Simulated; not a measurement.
# KI: thermal expansion from first principles

KI (space group Fm3̄m, No. 225), a = 6.817 Å. Computed with LDA phonons from the program in the quasi-harmonic approximation.

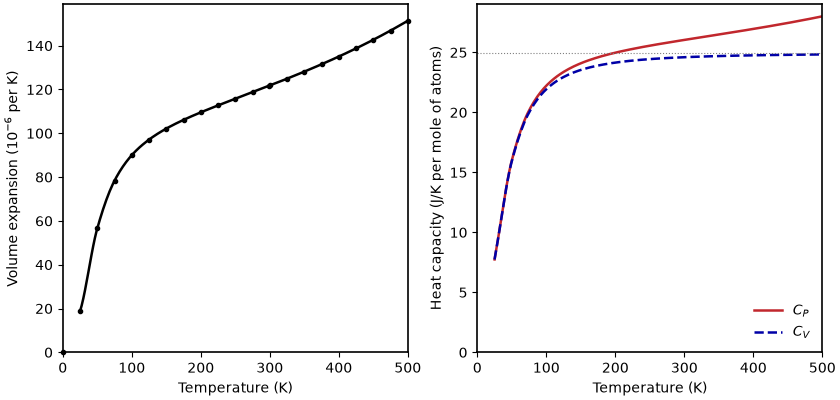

At 300 K the volume grows by 121.8 × 10⁻⁶ per kelvin, which is 40.6 × 10⁻⁶ for a length. At 500 K the heat capacity at constant pressure exceeds that at constant volume by 3.2 J/K per mole of atoms. These are quasi-harmonic values: phonons at several volumes, no other anharmonic effects.

The run (DFPT phonons and thermal expansion, LDA, KI, 2 atoms, k-mesh 8×8×8, cutoff 487.2 eV, q-mesh 4×4×4) took 12 min on 8 threads of Arm Neoverse V1, shared host.
